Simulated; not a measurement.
## CH$_{6}$OSSi: molecular dynamics

CH$_{6}$OSSi, SMILES OCS[SiH3], computed with RKS r2SCAN-d4/6-31G*.

The geometry comes from this level: PBE0-D4/def2-TZVP. Figures and captions count atoms from 1; the log counts them from 0 in places.

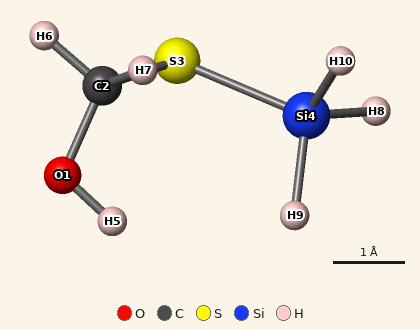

Figure 1. The input geometry (ball-and-stick view, seen at a tilt; atoms are numbered from 1 in the order of the input).

### Results in brief

| quantity | value |
| --- | --- |
| outcome | finished |
| mean temperature over the second half | 517 K |
| trajectory | 20 steps, 20 fs |
| ensemble | nve |
| temperature in the input | 1000 K |
| time step | 1 fs |
| potential energy (last step) | −21889.9983 eV |
| mean-field energy (last step) | −21889.9483 eV |
| dispersion energy (last step) | −0.0500 eV |
| SCF solution under orbital rotations (last step) | stable |
| largest force (length of the vector) (last step) | 5.229 eV/Å |
| dipole moment (last step) | 1.93 D |
| hardware | 2 threads of Arm Neoverse V1, 23 GiB of memory available, shared host |
| wall time | 62 s (CPU time 2 min) |
| peak memory | 0.14 GiB |

### Remarks

So short a trajectory is not equilibrated.

### Input
```yaml
crystal:
  periodic: [false, false, false]
  atoms:
    - {symbol: O, position_ang: [-0.108372, 1.864886, -0.936263]}
    - {symbol: C, position_ang: [0.561493, 0.663298, -1.127646]}
    - {symbol: S, position_ang: [-0.505463, -0.830535, -1.038976]}
    - {symbol: Si, position_ang: [-0.436868, -1.152154, 1.060885]}
    - {symbol: H, position_ang: [-0.484260, 1.877564, -0.051064]}
    - {symbol: H, position_ang: [0.952498, 0.675097, -2.144478]}
    - {symbol: H, position_ang: [1.398305, 0.529264, -0.433081]}
    - {symbol: H, position_ang: [-1.372356, -2.260513, 1.365572]}
    - {symbol: H, position_ang: [-0.860482, 0.074625, 1.795323]}
    - {symbol: H, position_ang: [0.938505, -1.492730, 1.512628]}
basis:
  gaussian: {orbitals: "6-31G*"}
hamiltonian: {xc: {name: r2SCAN}, dispersion: d4}
md: {timestep: 1 fs, n_steps: 20, ensemble: nve, temperature: 1000, initial_velocities: maxwell_boltzmann, seed: 835}
```

Launched with:
```bash
dft run in.yaml --threads 2 --pin off --events-out ev --progress --plain --max-ram 4352MiB
```

### What the program printed
```
Functional definition: r2SCAN
  name "r2SCAN"
  cite "Furness, Kaplan, Ning, Perdew & Sun, J. Phys. Chem. Lett. 11, 8208 (2020) doi:10.1021/acs.jpclett.0c02405"
  cite "Furness, Kaplan, Ning, Perdew & Sun, J. Phys. Chem. Lett. 11, 9248 (2020) doi:10.1021/acs.jpclett.0c03077"
  parent r2scan
  parameter k0 = 0.174
  parameter k1 = 0.065
  parameter a1 = 4.9479
  exchange = r2scan_x(k0 = k0, k1 = k1, a1 = a1)
  correlation = r2scan_c
990 factors; their error is unknown
mean field evaluation 1: about -21887.0998 eV, gradient 4.2e1 eV
mean field evaluation 2: about -21881.8571 eV, gradient 6.7e1 eV
mean field evaluation 4: about -21890.5787 eV, gradient 2.4e0 eV
mean field evaluation 8: about -21890.5928 eV, gradient 7.3e-2 eV
mean field evaluation 16: about -21890.5186 eV, gradient 4.2e-5 eV
mean field -21890.51855064 eV, -804.4617188095 hartree, gradient 4.2e-5 eV, S^2 0.000000; 0 other end points of the search recorded, 0 dependent functions left out
the calculation of the forces begins
reference -21890.51855959 eV, -804.4617191387 hartree; 25, 25 occupied and 55, 55 virtual orbitals, 990 factors
md step     0: t =     0.00 fs  T =  1000.0 K  F+E_penalty+E_count = -21890.56970340 eV  E_kin = 1.034080 eV  conserved = -21889.53562341 eV  (28 SCF iters)
these checks for a lower state are left out or cut short: starts, cluster_reference, orbital_swaps, neighbouring_geometries, increment
990 factors; their error is unknown
mean field -21890.39099909 eV, -804.4570313766 hartree, gradient 2.5e-5 eV, S^2 0.000000; 0 other end points of the search recorded, 0 dependent functions left out
[... from here on the field's lines of each further geometry are left out, up to the last ...]
md step     1: t =     1.00 fs  T =   884.5 K  F+E_penalty+E_count = -21890.44216544 eV  E_kin = 0.914595 eV  conserved = -21889.52757028 eV  (28 SCF iters, 3 dispersion substeps)
md step     2: t =     2.00 fs  T =   676.6 K  F+E_penalty+E_count = -21890.21496978 eV  E_kin = 0.699694 eV  conserved = -21889.51527619 eV  (29 SCF iters, 3 dispersion substeps)
md step     3: t =     3.00 fs  T =   531.6 K  F+E_penalty+E_count = -21890.06456527 eV  E_kin = 0.549766 eV  conserved = -21889.51479941 eV  (30 SCF iters, 3 dispersion substeps)
md step     4: t =     4.00 fs  T =   472.9 K  F+E_penalty+E_count = -21890.00817941 eV  E_kin = 0.489008 eV  conserved = -21889.51917166 eV  (31 SCF iters, 3 dispersion substeps)
md step     5: t =     5.00 fs  T =   446.1 K  F+E_penalty+E_count = -21889.98179060 eV  E_kin = 0.461312 eV  conserved = -21889.52047841 eV  (31 SCF iters, 3 dispersion substeps)
md step     6: t =     6.00 fs  T =   421.5 K  F+E_penalty+E_count = -21889.95672636 eV  E_kin = 0.435885 eV  conserved = -21889.52084157 eV  (29 SCF iters, 3 dispersion substeps)
md step     7: t =     7.00 fs  T =   392.8 K  F+E_penalty+E_count = -21889.92659409 eV  E_kin = 0.406235 eV  conserved = -21889.52035952 eV  (30 SCF iters, 3 dispersion substeps)
md step     8: t =     8.00 fs  T =   378.0 K  F+E_penalty+E_count = -21889.90722071 eV  E_kin = 0.390867 eV  conserved = -21889.51635374 eV  (31 SCF iters, 3 dispersion substeps)
md step     9: t =     9.00 fs  T =   426.8 K  F+E_penalty+E_count = -21889.95694607 eV  E_kin = 0.441331 eV  conserved = -21889.51561487 eV  (31 SCF iters, 3 dispersion substeps)
md step    10: t =    10.00 fs  T =   542.2 K  F+E_penalty+E_count = -21890.08283693 eV  E_kin = 0.560692 eV  conserved = -21889.52214533 eV  (29 SCF iters, 3 dispersion substeps)
md step    11: t =    11.00 fs  T =   643.0 K  F+E_penalty+E_count = -21890.19258679 eV  E_kin = 0.664955 eV  conserved = -21889.52763146 eV  (30 SCF iters, 3 dispersion substeps)
md step    12: t =    12.00 fs  T =   652.1 K  F+E_penalty+E_count = -21890.20139521 eV  E_kin = 0.674361 eV  conserved = -21889.52703391 eV  (30 SCF iters, 3 dispersion substeps)
md step    13: t =    13.00 fs  T =   578.2 K  F+E_penalty+E_count = -21890.11761431 eV  E_kin = 0.597947 eV  conserved = -21889.51966748 eV  (30 SCF iters, 3 dispersion substeps)
md step    14: t =    14.00 fs  T =   510.8 K  F+E_penalty+E_count = -21890.04382325 eV  E_kin = 0.528196 eV  conserved = -21889.51562734 eV  (29 SCF iters, 3 dispersion substeps)
md step    15: t =    15.00 fs  T =   504.1 K  F+E_penalty+E_count = -21890.04026977 eV  E_kin = 0.521301 eV  conserved = -21889.51896917 eV  (31 SCF iters, 3 dispersion substeps)
md step    16: t =    16.00 fs  T =   521.0 K  F+E_penalty+E_count = -21890.06229125 eV  E_kin = 0.538770 eV  conserved = -21889.52352077 eV  (30 SCF iters, 3 dispersion substeps)
md step    17: t =    17.00 fs  T =   496.8 K  F+E_penalty+E_count = -21890.03941156 eV  E_kin = 0.513747 eV  conserved = -21889.52566433 eV  (31 SCF iters, 3 dispersion substeps)
md step    18: t =    18.00 fs  T =   413.7 K  F+E_penalty+E_count = -21889.94779058 eV  E_kin = 0.427817 eV  conserved = -21889.51997349 eV  (29 SCF iters, 3 dispersion substeps)
md step    19: t =    19.00 fs  T =   365.1 K  F+E_penalty+E_count = -21889.88689867 eV  E_kin = 0.377508 eV  conserved = -21889.50939085 eV  (31 SCF iters, 3 dispersion substeps)
the calculation of the forces begins
reference -21889.94832515 eV, -804.4407634095 hartree; 25, 25 occupied and 55, 55 virtual orbitals, 990 factors
990 factors; their error is unknown
mean field evaluation 192: about -21889.9483 eV, gradient 1.6e-3 eV
mean field -21889.94831608 eV, -804.4407630760 hartree, gradient 1.1e-5 eV, S^2 0.000000; 1 other end points of the search recorded, 0 dependent functions left out
the calculation of the forces begins
reference -21889.94832515 eV, -804.4407634095 hartree; 25, 25 occupied and 55, 55 virtual orbitals, 990 factors
md step    20: t =    20.00 fs  T =   465.2 K  F+E_penalty+E_count = -21889.99830307 eV  E_kin = 0.481070 eV  conserved = -21889.51723308 eV  (30 SCF iters, 3 dispersion substeps)
```

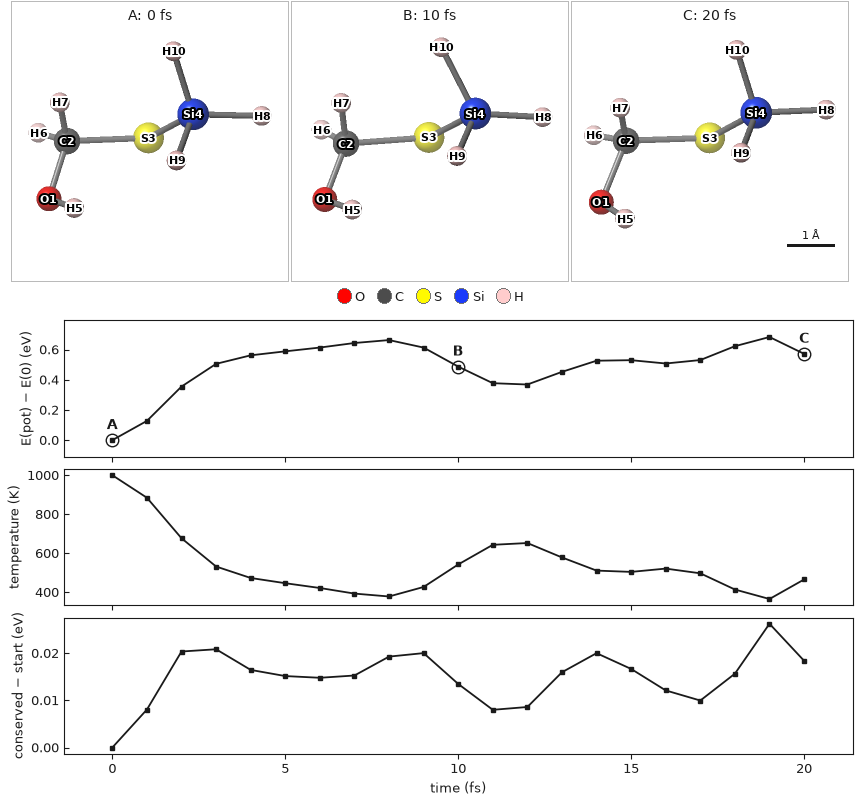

Figure 2. Frames of the molecular dynamics (ball-and-stick, seen at a tilt) above the curves, on which the letters mark them. The trajectory kept here has 21 frames over 20 fs. The temperature starts at 1000 K, ranges from 365 to 1000 K and averages 517 K over the second half. The potential energy ends 0.571 eV above its first value. The conserved quantity stays within 0.026 eV. After an unweighted best fit of the last frame on the first, the root-mean-square displacement is 0.17 Å, and H5 has moved furthest (0.32 Å).

```
Total energy: -21889.99831215 eV, -804.4426003978 hartree
Atom 0 at    -0.077352     2.014826    -1.021113 Å, force     1.092884    -1.758705    -1.859529 eV/Å
Atom 1 at     0.579412     0.674797    -1.126469 Å, force    -1.669024     2.192146     4.444828 eV/Å
Atom 2 at    -0.521015    -0.860863    -1.055990 Å, force     0.270768     0.758008     0.620647 eV/Å
Atom 3 at    -0.445182    -1.215281     1.112240 Å, force    -0.344698     0.222979    -0.039315 eV/Å
Atom 4 at    -0.563400     2.117520    -0.224013 Å, force    -0.741947    -0.261448     1.609104 eV/Å
Atom 5 at     0.984096     0.827663    -2.053197 Å, force     1.463146    -0.585577    -2.551408 eV/Å
Atom 6 at     1.327208     0.661665    -0.259785 Å, force    -0.592876    -0.479635    -1.362332 eV/Å
Atom 7 at    -1.303552    -2.378516     1.514516 Å, force    -0.038244     0.282763    -0.343371 eV/Å
Atom 8 at    -0.765152    -0.036311     2.021490 Å, force    -0.110084    -0.241015    -0.575723 eV/Å
Atom 9 at     0.913415    -1.582122     1.488870 Å, force     0.670076    -0.129517     0.057098 eV/Å
Dipole moment:     0.128988    -0.021467     0.380120 e Å
```

### Trajectory as extended XYZ (Å, eV, eV/Å), 10 of the 21 frames kept, from step=0 to step=20
```
10
Properties=species:S:1:pos:R:3:forces:R:3 step=0 time_fs=0.0 energy=-21890.56970 temperature=1000.0
O    -0.1084    1.8649   -0.9363    0.0282   0.3180  -0.4588
C     0.5615    0.6633   -1.1276    0.1819   0.1262   0.0199
S    -0.5055   -0.8305   -1.0390   -0.2924  -0.4178  -0.1595
Si   -0.4369   -1.1522    1.0609   -0.0347  -0.0440   0.0600
H    -0.4843    1.8776   -0.0511   -0.1146  -0.0482   0.4096
H     0.9525    0.6751   -2.1445    0.0369   0.0665  -0.1044
H     1.3983    0.5293   -0.4331    0.1771  -0.0087   0.0988
H    -1.3724   -2.2605    1.3656   -0.0193  -0.0256   0.0289
H    -0.8605    0.0746    1.7953   -0.0124   0.0442   0.0576
H     0.9385   -1.4927    1.5126    0.0493  -0.0105   0.0479
10
Properties=species:S:1:pos:R:3:forces:R:3 step=2 time_fs=2.0 energy=-21890.21497 temperature=676.6
O    -0.0988    1.8727   -0.9451    0.3142   0.8657  -1.5300
C     0.5446    0.6925   -1.1141    0.3051  -1.5609  -3.4491
S    -0.5038   -0.8348   -1.0425   -0.5030  -0.1825   0.0502
Si   -0.4369   -1.1607    1.0733   -1.6863   0.5344  -0.6368
H    -0.4755    1.8578   -0.0865   -0.7719   0.1673   1.6545
H     1.0273    0.5820   -2.1621   -1.1161   0.8080   1.2749
H     1.3647    0.5022   -0.5048    1.6948  -0.0300   1.9216
H    -1.4027   -2.2716    1.3430    0.2443   0.1431   0.1221
H    -0.8547    0.0935    1.8141    0.1028  -0.3276  -0.0801
H     0.9101   -1.4598    1.3871    1.4161  -0.4174   0.6728
10
Properties=species:S:1:pos:R:3:forces:R:3 step=4 time_fs=4.0 energy=-21890.00818 temperature=472.9
O    -0.0887    1.8827   -0.9570   -0.8756   1.4429   0.4840
C     0.5291    0.7166   -1.1108    2.3248  -3.5053  -2.9290
S    -0.5027   -0.8393   -1.0460   -0.6926   0.0336   0.2022
Si   -0.4391   -1.1685    1.0849   -1.8112   0.7096  -0.9546
H    -0.4921    1.8444   -0.0680    0.0015   0.3525  -0.2356
H     1.0615    0.5193   -2.1349   -1.4568   1.3392   1.0915
H     1.3879    0.4754   -0.5098    0.5133   0.4235   1.4143
H    -1.4241   -2.2775    1.3251    0.3928   0.1897   0.2174
H    -0.8451    0.1002    1.8300    0.1537  -0.5063  -0.1213
H     0.9324   -1.4420    1.2861    1.4501  -0.4793   0.8311
10
Properties=species:S:1:pos:R:3:forces:R:3 step=7 time_fs=7.0 energy=-21889.92659 temperature=392.8
O    -0.0781    1.9041   -0.9721   -1.4937   1.3195   1.4585
C     0.5210    0.7311   -1.1203    3.0481  -3.8995   1.3910
S    -0.5027   -0.8459   -1.0507   -0.8102   0.2802   0.4216
Si   -0.4461   -1.1785    1.0997    0.5855   0.3689  -1.3336
H    -0.5109    1.8507   -0.0688    0.4754   0.4737  -1.2341
H     1.0189    0.5194   -2.0368   -0.0419   1.0246  -1.6186
H     1.4382    0.4712   -0.4320   -1.4897   0.8976  -0.2071
H    -1.4288   -2.2746    1.3148    0.2848  -0.0344   0.3286
H    -0.8205    0.0758    1.8464    0.0720  -0.2965   0.0300
H     1.0479   -1.4457    1.1928   -0.6304  -0.1341   0.7638
10
Properties=species:S:1:pos:R:3:forces:R:3 step=9 time_fs=9.0 energy=-21889.95695 temperature=426.8
O    -0.0752    1.9224   -0.9780   -0.4228   0.6288  -0.4223
C     0.5278    0.7251   -1.1234    1.6203  -2.4225   3.1994
S    -0.5039   -0.8500   -1.0532   -0.7534   0.3974   0.5014
Si   -0.4504   -1.1845    1.1074    1.7311   0.1121  -1.6677
H    -0.5036    1.8770   -0.1230   -0.4106   0.3808   0.6096
H     0.9783    0.5714   -2.0300    0.9620   0.4842  -2.8620
H     1.4108    0.5090   -0.3814   -1.3522   0.6166  -0.6906
H    -1.4176   -2.2729    1.3231    0.1012  -0.2591   0.3535
H    -0.8001    0.0440    1.8579   -0.0455   0.0611   0.2221
H     1.1079   -1.4568    1.1676   -1.4302   0.0005   0.7566
10
Properties=species:S:1:pos:R:3:forces:R:3 step=11 time_fs=11.0 energy=-21890.19259 temperature=643.0
O    -0.0735    1.9422   -0.9849    0.2542  -0.1114  -1.4500
C     0.5400    0.7113   -1.1174    0.8063  -0.8594  -0.0004
S    -0.5061   -0.8535   -1.0552   -0.6135   0.4950   0.5263
Si   -0.4523   -1.1903    1.1128    2.0506  -0.0829  -1.8228
H    -0.5113    1.9178   -0.1555   -0.8972   0.2647   1.5888
H     0.9688    0.6431   -2.1202    0.1226   0.2654   0.0611
H     1.3344    0.5696   -0.3551   -0.0493   0.0121  -0.2872
H    -1.4023   -2.2809    1.3447   -0.0035  -0.3522   0.3194
H    -0.7814    0.0144    1.8777   -0.1439   0.3412   0.3451
H     1.1147   -1.4682    1.1712   -1.5261   0.0273   0.7197
10
Properties=species:S:1:pos:R:3:forces:R:3 step=13 time_fs=13.0 energy=-21890.11761 temperature=578.2
O    -0.0714    1.9619   -0.9947   -0.7144  -0.6131   0.4007
C     0.5545    0.6948   -1.1113   -0.9556   0.8354  -3.1771
S    -0.5089   -0.8565   -1.0565   -0.4078   0.5828   0.5288
Si   -0.4515   -1.1962    1.1157    1.4642  -0.0836  -1.6293
H    -0.5485    1.9686   -0.1360    0.2548   0.0794  -0.4149
H     0.9657    0.7238   -2.2110   -0.2971  -0.3057   2.2943
H     1.2580    0.6308   -0.3372    1.7406  -0.5390   0.8998
H    -1.3867   -2.3017    1.3784    0.0382  -0.2178   0.2094
H    -0.7680   -0.0029    1.9102   -0.1719   0.3143   0.2474
H     1.0648   -1.4787    1.2023   -0.9510  -0.0528   0.6409
10
Properties=species:S:1:pos:R:3:forces:R:3 step=16 time_fs=16.0 energy=-21890.06229 temperature=521.0
O    -0.0718    1.9884   -1.0072   -0.9869  -0.9589   0.9095
C     0.5707    0.6760   -1.1194   -0.9449   2.2303  -0.5752
S    -0.5140   -0.8596   -1.0573   -0.0884   0.6648   0.5396
Si   -0.4472   -1.2051    1.1161   -0.8339   0.3665  -0.9832
H    -0.5799    2.0467   -0.1445    0.7811  -0.2881  -1.0960
H     0.9444    0.8168   -2.1883    0.2450  -0.9658   1.6198
H     1.2566    0.6835   -0.2606    0.6643  -0.7147  -0.6982
H    -1.3592   -2.3449    1.4416    0.1684   0.1764  -0.0600
H    -0.7598   -0.0106    1.9724   -0.1230  -0.1099  -0.2227
H     0.9396   -1.5013    1.2941    1.1182  -0.4005   0.5664
10
Properties=species:S:1:pos:R:3:forces:R:3 step=18 time_fs=18.0 energy=-21889.94779 temperature=413.7
O    -0.0750    2.0033   -1.0130    0.3410  -1.3651  -1.0589
C     0.5772    0.6718   -1.1287   -1.3362   2.2794   3.8185
S    -0.5176   -0.8606   -1.0570    0.1118   0.7097   0.5643
Si   -0.4453   -1.2105    1.1146   -1.4986   0.5394  -0.5824
H    -0.5664    2.0874   -0.1991   -0.3121  -0.2805   0.8446
H     0.9396    0.8369   -2.0931    1.3399  -0.7652  -1.5735
H     1.2986    0.6852   -0.2280   -0.4062  -0.6709  -1.7773
H    -1.3336   -2.3676    1.4825    0.1270   0.3223  -0.2344
H    -0.7605   -0.0182    2.0061   -0.1009  -0.2877  -0.4894
H     0.8956   -1.5331    1.3826    1.7343  -0.4814   0.4886
10
Properties=species:S:1:pos:R:3:forces:R:3 step=20 time_fs=20.0 energy=-21889.99830 temperature=465.2
O    -0.0774    2.0148   -1.0211    1.0929  -1.7587  -1.8595
C     0.5794    0.6748   -1.1265   -1.6690   2.1921   4.4448
S    -0.5210   -0.8609   -1.0560    0.2708   0.7580   0.6206
Si   -0.4452   -1.2153    1.1122   -0.3447   0.2230  -0.0393
H    -0.5634    2.1175   -0.2240   -0.7419  -0.2614   1.6091
H     0.9841    0.8277   -2.0532    1.4631  -0.5856  -2.5514
H     1.3272    0.6617   -0.2598   -0.5929  -0.4796  -1.3623
H    -1.3036   -2.3785    1.5145   -0.0382   0.2828  -0.3434
H    -0.7652   -0.0363    2.0215   -0.1101  -0.2410  -0.5757
H     0.9134   -1.5821    1.4889    0.6701  -0.1295   0.0571
```

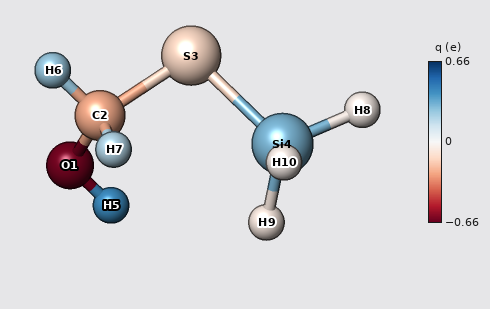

Figure 3. Mulliken charges, as the colour of each atom (ball-and-stick view, seen at a tilt; atoms are numbered from 1 in the order of the input). By element: O −0.63, C −0.25, S −0.13, Si +0.30 and H −0.06 to +0.42 e.
